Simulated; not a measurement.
**Single-point calculation, with input and output: LaGe3Ir**

- system: LaGe3Ir (I4mm, 5 atoms in the cell)
- method: DFT PBEsol, scalar-relativistic, plane waves, PAW, no spin polarisation

The structure derives from a Materials Project entry. It belongs to a series of runs on one base structure; here: states of the whole zone by energy, transport at constant relaxation time.

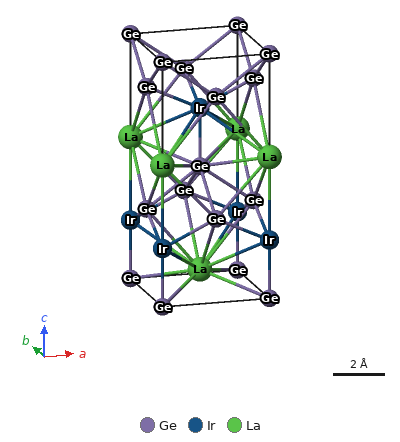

**Figure 1.** The structure (ball-and-stick view of the cell 2 times as large as that of the calculation, set on its symmetry axes, seen slightly off an axis).

Input file:
```yaml
crystal:
  lattice:
    - [-2.2236167747, 2.2236167747, 5.0517633065]
    - [2.2236167747, -2.2236167747, 5.0517633065]
    - [2.2236167747, 2.2236167747, -5.0517633065]
  atoms:
    - { symbol: Ge, position: [0.34262793, 0.84262793, 0.5] }
    - { symbol: Ge, position: [0.84262793, 0.34262793, 0.5] }
    - { symbol: Ge, position: [0.00048547, 0.00048547, 0.0] }
    - { symbol: Ir, position: [0.23877015, 0.23877015, 0.0] }
    - { symbol: La, position: [0.57852601, 0.57852601, 0.0] }
basis:
  ecutwfc: 420
  ecutrho_ratio: 4
kpoints:
  mp_grid: { grid: [10, 10, 10] }
hamiltonian:
  xc: pbesol
scf:
  occupations: { method: gaussian, width: 0.05 }
output:
  forces: true
  stress: true
  eigenvalues: true
  states_by_energy: { minimum_broadening: 0.05 }
```

Launched with:
```bash
dft run input.yaml --threads 8 --pin off --max-ram 15360MiB --backend cpu --events-out ev --progress --plain --runs-dir out
```

Log:
```
Engine: dft, x86_64-unknown-linux-gnu
Pseudopotentials: kind: paw
Pseudopotential: Ge, paw, valence charge 14, recommended cutoff 420 eV (normal), Ge.paw
Pseudopotential: Ir, paw, valence charge 17, recommended cutoff 420 eV (normal), Ir.paw
Pseudopotential: La, paw, valence charge 11, recommended cutoff 420 eV (normal), La.paw
Functional definition: PBEsol
  exchange = pbesol_x
  correlation = pbesol_c
Crystal: 5 atoms, lattice volume = 99.913 Å³
Basis set: ecut = 420 eV, 1977 PW (Γ), exchange–correlation on 80×80×80 points (8 copies of the dense FFT grid, shifted against one another)
Bands: 42, of which v1, the nominal top of the filled ones, is band 35 counted from 1 (34 counted from 0)
Symmetry: 8 space group operations
Space group: I4mm (ITA 107), of the structure as read, at distance tolerance 4.6e-5 Å
k-points: 102 of 1000 (time reversal used)
Non-local potential: Ge, projectors of the file, l = 0: 2, l = 1: 2, l = 2: 3, l = 3: 1
Non-local potential: Ir, projectors of the file, l = 0: 3, l = 1: 2, l = 2: 2, l = 3: 1
Non-local potential: La, projectors of the file, l = 0: 3, l = 1: 2, l = 2: 2, l = 3: 3
PAW form: soft (Blöchl's): semilocal exchange-correlation on the pseudo side does not see the compensation charge
PAW frozen core: Ge, regenerated for the run's functional, and the local potential with it (the file was generated under x = pbe(κ = 0.804, μ = 0.2195149727645171), c = pbe(β = 0.06672455060314922))
PAW frozen core: Ir, regenerated for the run's functional, and the local potential with it (the file was generated under x = pbe(κ = 0.804, μ = 0.2195149727645171), c = pbe(β = 0.06672455060314922))
PAW frozen core: La, regenerated for the run's functional, and the local potential with it (the file was generated under x = pbe(κ = 0.804, μ = 0.2195149727645171), c = pbe(β = 0.06672455060314922))
PAW one-centre angular grid: Ge, 590 points (default); XC on 64 Gauss nodes
PAW one-centre angular grid: Ir, 590 points (default); XC on 64 Gauss nodes
PAW one-centre angular grid: La, 590 points (default); XC on 64 Gauss nodes
Initial density: superposition of atomic densities (neutral atoms: chi_scale 0, normalization atom), corrected by the library's trained network
Initial wavefunctions: pseudopotential atomic-orbital guess
Functional: x = pbesol(κ = 0.804, μ = 0.12345679012345678), c = pbesol(β = 0.046)
SCF iter   1: F=—  HF=-30724.630537 eV  |F-HF|=—  |Δ(HF+E_count)|=         —  Δρ=3.59e-3  dr2=8.77e-3  ethr=1.77e-3  ⟨swp⟩=5.7  Hψ=14316  notcnv=0  defer=1
preconditioner: auto → Kerker (q_TF=auto, 2.571 Å⁻¹)  [metal: Δε(μ)=0.021 eV  Ē_g=17.288 eV  σ=0.050 eV  W_gap=0.23  n_scr=32 (ndim 8)  ℏωp=28.8 eV  f_vac=0.000  D(μ)=1.46/eV (n_scr^D=10)]
SCF iter   2: F=—  HF=-30724.630143 eV  |F-HF|=—  |Δ(HF+E_count)|=   3.94e-4  Δρ=2.02e-3  dr2=3.04e-3  ethr=1.25e-5  ⟨swp⟩=2.2  Hψ=8793  notcnv=0  defer=88
SCF iter   3: F=—  HF=-30724.630187 eV  |F-HF|=—  |Δ(HF+E_count)|=   4.36e-5  Δρ=7.95e-4  dr2=6.89e-4  ethr=4.35e-6  ⟨swp⟩=2.9  Hψ=7404  notcnv=0  defer=88
SCF iter   4: F=—  HF=-30724.630051 eV  |F-HF|=—  |Δ(HF+E_count)|=   1.36e-4  Δρ=1.97e-4  dr2=4.77e-5  ethr=9.85e-7  ⟨swp⟩=2.0  Hψ=7176  notcnv=0  defer=88
SCF iter   5: F=—  HF=-30724.630049 eV  |F-HF|=—  |Δ(HF+E_count)|=   1.86e-6  Δρ=1.03e-4  dr2=9.10e-6  ethr=6.81e-8  ⟨swp⟩=2.0  Hψ=7349  notcnv=0  defer=88
SCF iter   6: F=—  HF=-30724.630049 eV  |F-HF|=—  |Δ(HF+E_count)|=   3.79e-7  Δρ=2.04e-5  dr2=6.88e-7  ethr=1.30e-8  ⟨swp⟩=2.0  Hψ=5503  notcnv=0  defer=88
SCF iter   7: F=-30724.630048 eV  HF=-30724.630048 eV  |F-HF|=6.01e-8  |Δ(HF+E_count)|=   5.31e-8  Δρ=7.00e-6  dr2=8.65e-8  ethr=1.43e-10  ⟨swp⟩=8.4  Hψ=21436  notcnv=0
SCF 1 converged in 7 iterations: F = -30724.630048 eV  dr2 = 8.65e-8
  greatest PAW one-centre occupation: 1.000 electrons in one spin orbital (limit 2), on the Ir atom at site 3 (counted from 0), in its partial waves of l = 0
```

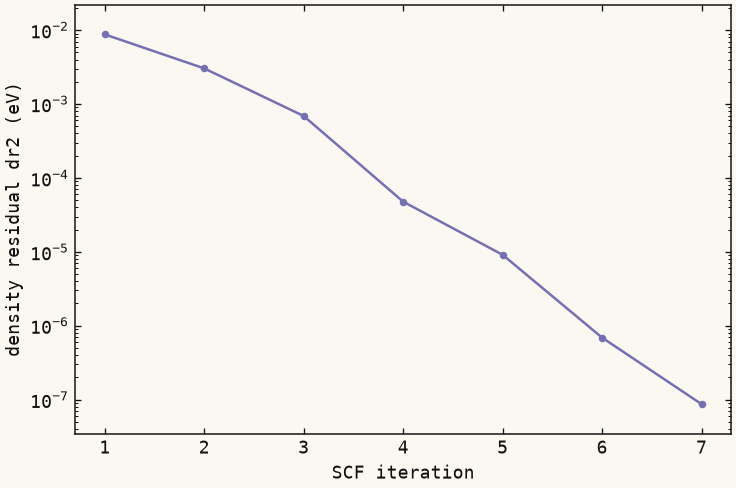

**Figure 2.** Convergence of the self-consistent field: density residual dr2 against the SCF iteration. The residual falls at every step.

```
NSCF: frozen V_eff on 8 k-points
SCF converged after 7 iterations
Free energy (F): -30724.630048 eV
Harris-Foulkes:  -30724.630048 eV  (|F-HF|=6.01e-8)
Internal energy: -30724.628273 eV  (E = F + TS)
E sigma→0 (E₀):  -30724.629161 eV
Entropy (-TS):   -0.001775 eV (-0.355 meV/atom)
Fermi energy:    13.982659 eV
--- Per-component energies (eV) ---
  E_band       = -509.162076
  E_kinetic    = 1151.873479
  E_local      = -9003.093331  (includes V_loc(G=0)·N_el)
  E_nonlocal   = 1433.201667
  E_hartree    = 3895.444980
  E_xc         = -631.974014
  E_vxc        = -644.053526  (∫ρ·V_xc dr)
  E_paw        = -20354.502811  (= ΣΔE_a)
  E_vpaw       = -1237.964276  (= ΣTr[D̂ρ^β])
  E_aug_tail   = 0.000989  (compensation charges beyond the density's cutoff)
  E_ewald      = -7218.767836
  E_core_change = 3.188603  (= ΣΔE_core)
  E_smearing   = -0.001775  (= −TS)
  E_closure    = 0.000000  (closes the sum)
  Σ components = -30724.630048   (vs F -30724.630048, Δ=0.00e0)
--- Forces (eV/Å), atoms counted from 1 ---
  atom   1  Ge     0.00000000     0.00000000    -0.02886527
  atom   2  Ge    -0.00000000     0.00000000    -0.02886527
  atom   3  Ge    -0.00000000     0.00000000     0.03515233
  atom   4  Ir     0.00000000    -0.00000000     0.01272837
  atom   5  La     0.00000000     0.00000000     0.00969313
  max |Σ_I F_I| component: 1.57e-4 eV/Å
--- Stress (GPa, compression-positive) ---
       -2.356927      -0.000000      -0.000000
       -0.000000      -2.356927       0.000000
       -0.000000      -0.000000      -2.342915
  P = ⅓ Tr σ = -2.3523 GPa (-23.523 kbar)
--- Band table (eV; the first three rows and the last of 102) ---
  k-point 0: bands = ["-78.1213", "-35.0334", "-35.0334", "-35.0043", "-18.7790", "-10.7120", "-10.6954", "-10.6726", "-10.6722", "-10.6722", "-10.5918", "-10.5865", "-10.5707", "-10.5707", "-10.5631", "-10.4909", "-10.4700", "-10.4430", "-10.4291", "-10.4291", "-2.6214", "-2.4594", "-2.4594", "1.8471", "6.4835", "6.4950", "9.0674", "9.0674", "9.9537", "10.7574", "11.1929", "11.3169", "12.4942", "12.4942", "13.9154", "13.9154", "15.2033", "15.2662", "15.8285", "15.8589", "15.8589", "16.0036"]
  k-point 1: bands = ["-78.1213", "-35.0335", "-35.0335", "-35.0043", "-18.7770", "-10.7105", "-10.6905", "-10.6751", "-10.6714", "-10.6712", "-10.5968", "-10.5845", "-10.5738", "-10.5709", "-10.5627", "-10.4906", "-10.4696", "-10.4441", "-10.4294", "-10.4291", "-2.6166", "-2.4925", "-2.4786", "2.0277", "6.2442", "6.4867", "8.7847", "9.1762", "10.2338", "11.0608", "11.1098", "11.2593", "12.5624", "12.7001", "12.9928", "13.6546", "15.4222", "15.5009", "15.8361", "15.8362", "15.8603", "16.0173"]
  k-point 2: bands = ["-78.1213", "-35.0338", "-35.0338", "-35.0041", "-18.7720", "-10.7070", "-10.6807", "-10.6777", "-10.6701", "-10.6697", "-10.6103", "-10.5817", "-10.5790", "-10.5711", "-10.5618", "-10.4900", "-10.4680", "-10.4462", "-10.4306", "-10.4296", "-2.6130", "-2.5551", "-2.5287", "2.5198", "5.7432", "6.4089", "8.5163", "9.4399", "10.2650", "10.6870", "11.1830", "11.7157", "12.0949", "12.4999", "12.9778", "13.7564", "15.4854", "15.7430", "15.7722", "15.8496", "15.8909", "16.0251"]
  k-point 101: bands = ["-78.1213", "-35.0334", "-35.0334", "-35.0044", "-18.7775", "-10.7131", "-10.6951", "-10.6724", "-10.6722", "-10.6722", "-10.5918", "-10.5835", "-10.5706", "-10.5706", "-10.5644", "-10.4911", "-10.4693", "-10.4440", "-10.4289", "-10.4289", "-2.7674", "-2.4672", "-2.4672", "2.7001", "5.1470", "6.3034", "9.5043", "9.5097", "9.5097", "11.2389", "11.5234", "11.5234", "11.7773", "13.6778", "14.7901", "14.7901", "14.9267", "15.3115", "15.8008", "15.8040", "15.9364", "15.9364"]
```

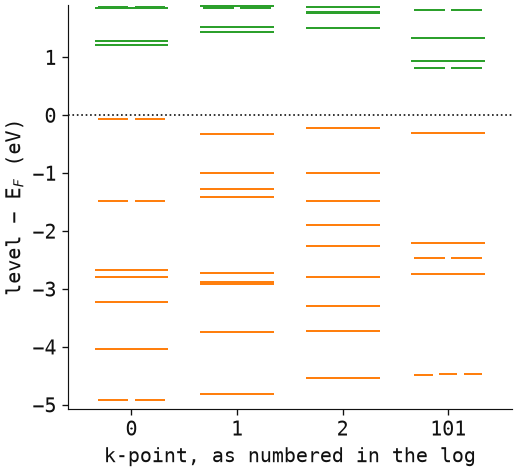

**Figure 3.** Kohn–Sham levels near the Fermi level (dotted) at the few k-points that the log prints; levels within 0.02 eV of each other stand side by side. The system is metallic on the full mesh.

Summary:

| quantity | value |
| --- | --- |
| outcome | converged |
| space group (tolerance 0.01 Å) | I4mm (107) |
| electrons treated | 70 |
| free energy | −30724.6300 eV |
| Fermi energy | 13.983 eV |
| gap on the k-point mesh | none (metallic) |
| pressure | −2.35 GPa |
| largest force (length of the vector) | 0.035 eV/Å |
| hardware | 8 threads of Intel Xeon (Sapphire Rapids), 32 GiB of memory available, shared host |
| wall time | 5.4 min (CPU time 42 min) |
| peak memory | 2.7 GiB |

Spin–orbit coupling is left out, which matters for Ir.
